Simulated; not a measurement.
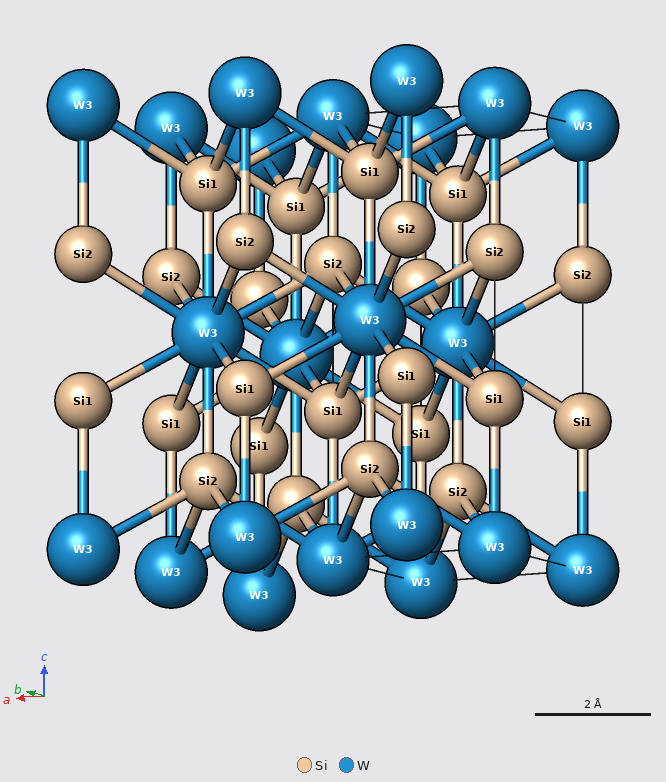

Fig. 1: The structure as given in the input (ball-and-stick view of the cell 2 times as large as that of the calculation, set on its symmetry axes, repeated 2 × 2 × 1, seen at an oblique angle; atoms are numbered from 1 in the order of the input). An atom can appear more than once, as a periodic image.

## Single-point calculation, with input and output: WSi₂

WSi₂ (3 atoms in the cell), computed with DFT, PBE, plane waves, PAW, no spin polarisation.

The structure derives from an entry of the Crystallography Open Database. Some settings of this run were made unusual or wrong on purpose. Figures and captions count atoms from 1; the log counts them from 0 in places.

### Input
```yaml
crystal:
  lattice:
    - [-1.609747199627, 1.609747199627, 3.921682059106]
    - [1.609747199627, -1.609747199627, 3.921682059106]
    - [1.609747199627, 1.609747199627, -3.921682059106]
  atoms:
    - { symbol: Si, position: [0.3346434118987, 0.3346434118987, 4.770822248418e-35] }
    - { symbol: Si, position: [0.6653565881013, 0.6653565881013, 7.420018442019e-35] }
    - { symbol: W, position: [-7.338083324563e-20, -7.338083324563e-20, -4.74686809216e-35] }
basis:
  ecutwfc: 420
  ecutrho_ratio: 4
kpoints:
  mp_grid: { grid: [10, 10, 10] }
hamiltonian:
  xc: pbe
scf:
  occupations: { method: gaussian, width: 0.05 }
  max_iter: 5
output:
  forces: true
  stress: true
```

Command:
```bash
dft run input.yaml --threads 4 --pin off --max-ram 8192MiB --backend cpu --events-out ev --progress --plain --runs-dir out
```

### The program's output
```
Engine: dft, aarch64-unknown-linux-gnu
Pseudopotentials: kind: paw
Pseudopotential: Si, paw, valence charge 4, recommended cutoff 420 eV (normal), Si.paw
Pseudopotential: W, paw, valence charge 14, recommended cutoff 420 eV (normal), W.paw
Functional definition: PBE
  parameter kappa = 0.804
  parameter beta = 0.06672455060314922
  exchange = pbe_x(kappa = kappa, mu = beta*pi^2/3)
  correlation = pbe_c(beta = beta)
Crystal: 3 atoms, lattice volume = 40.649 Å³
Basis set: ecut = 420 eV, 793 PW (Γ), exchange–correlation on 64×64×64 points (8 copies of the dense FFT grid, shifted against one another)
Bands: 15, of which v1, the nominal top of the filled ones, is band 11 counted from 1 (10 counted from 0)
Symmetry: 16 space group operations
Space group: I4/mmm (ITA 139), of the structure as read, at distance tolerance 3.4e-5 Å
k-points: 102 of 1000
Non-local potential: Si, projectors of the file, l = 0: 2, l = 1: 2, l = 2: 2
Non-local potential: W, projectors of the file, l = 0: 3, l = 1: 2, l = 2: 2, l = 3: 1
PAW form: soft (Blöchl's): semilocal exchange-correlation on the pseudo side does not see the compensation charge
PAW one-centre angular grid: Si, 110 points (default); XC on 64 Gauss nodes
PAW one-centre angular grid: W, 590 points (default); XC on 64 Gauss nodes
Initial density: superposition of atomic densities (neutral atoms: chi_scale 0, normalization atom), corrected by the library's trained network
Initial wavefunctions: pseudopotential atomic-orbital guess
Functional: x = pbe(κ = 0.804, μ = 0.2195149727645171), c = pbe(β = 0.06672455060314922)
SCF iter   1: F=—  HF=-11657.454961 eV  |F-HF|=—  |Δ(HF+E_count)|=         —  Δρ=3.25e-3  dr2=1.62e-3  ethr=1.77e-3  ⟨swp⟩=5.4  Hψ=8960  notcnv=0
preconditioner: auto → Kerker (q_TF=auto, 2.463 Å⁻¹)  [metal: Δε(μ)=0.015 eV  Ē_g=8.088 eV  σ=0.050 eV  W_gap=0.17  n_scr=10 (ndim 8)  ℏωp=21.8 eV  f_vac=0.000  D(μ)=0.57/eV (n_scr^D=0)]
SCF iter   2: F=—  HF=-11657.455347 eV  |F-HF|=—  |Δ(HF+E_count)|=   3.86e-4  Δρ=1.86e-3  dr2=5.95e-4  ethr=7.37e-6  ⟨swp⟩=1.1  Hψ=2380  notcnv=0
SCF iter   3: F=—  HF=-11657.455520 eV  |F-HF|=—  |Δ(HF+E_count)|=   1.73e-4  Δρ=2.46e-4  dr2=2.62e-5  ethr=2.70e-6  ⟨swp⟩=1.0  Hψ=4139  notcnv=0
SCF iter   4: F=—  HF=-11657.455521 eV  |F-HF|=—  |Δ(HF+E_count)|=   9.40e-7  Δρ=7.86e-5  dr2=1.60e-6  ethr=1.19e-7  ⟨swp⟩=1.0  Hψ=4157  notcnv=0
SCF iter   5: F=-11657.455521 eV  HF=-11657.455521 eV  |F-HF|=5.99e-8  |Δ(HF+E_count)|=   1.58e-7  Δρ=1.23e-5  dr2=9.46e-8  ethr=4.55e-10  ⟨swp⟩=3.6  Hψ=6031  notcnv=0
SCF 1 converged in 5 iterations: F = -11657.455521 eV  dr2 = 9.46e-8
  greatest PAW one-centre occupation: 0.999 electrons in one spin orbital (limit 2), on the W atom at site 2 (counted from 0), in its partial waves of l = 0
SCF converged after 5 iterations
Free energy (F): -11657.455521 eV
Harris-Foulkes:  -11657.455521 eV  (|F-HF|=5.99e-8)
Internal energy: -11657.454834 eV  (E = F + TS)
E sigma→0 (E₀):  -11657.455177 eV
Entropy (-TS):   -0.000687 eV (-0.229 meV/atom)
Fermi energy:    16.645450 eV
--- Per-component energies (eV) ---
  E_band       = -82.141004
  E_kinetic    = 541.074528
  E_local      = -950.104421  (includes V_loc(G=0)·N_el)
  E_nonlocal   = 50.623654
  E_hartree    = 372.678846
  E_xc         = -381.866800
  E_vxc        = -338.512820  (∫ρ·V_xc dr)
  E_paw        = -9588.325514  (= ΣΔE_a)
  E_vpaw       = -130.588554  (= ΣTr[D̂ρ^β])
  E_aug_tail   = -0.000066  (compensation charges beyond the density's cutoff)
  E_ewald      = -1701.535060
  E_smearing   = -0.000687  (= −TS)
  E_closure    = 0.000000  (closes the sum)
  Σ components = -11657.455521   (vs F -11657.455521, Δ=0.00e0)
--- Forces (eV/Å), atoms counted from 1 ---
  atom   1  Si    -0.00000000     0.00000000    -0.00057711
  atom   2  Si     0.00000000    -0.00000000     0.00057711
  atom   3  W      0.00000000    -0.00000000    -0.00000000
  max |Σ_I F_I| component: 1.39e-17 eV/Å
--- Stress (GPa, compression-positive) ---
        2.068066       0.000000       0.000000
        0.000000       2.068066       0.000000
       -0.000000       0.000000       2.068486
  P = ⅓ Tr σ = 2.0682 GPa (20.682 kbar)
```

### What the run reported

- outcome: converged
- space group (tolerance 0.01 Å): I4/mmm (139)
- electrons treated: 22
- free energy: −11657.4555 eV
- Fermi energy: 16.645 eV
- pressure: 2.07 GPa
- largest force (length of the vector): 0.001 eV/Å
- hardware: 4 threads of Arm Neoverse V1, 24 GiB of memory available, shared host
- wall time: 1.1 s (CPU time 4 s)
- peak memory: 0.36 GiB

This input holds a deliberate fault: too few SCF iterations. It did no harm here: the run converged, and such a setting steers only the path.
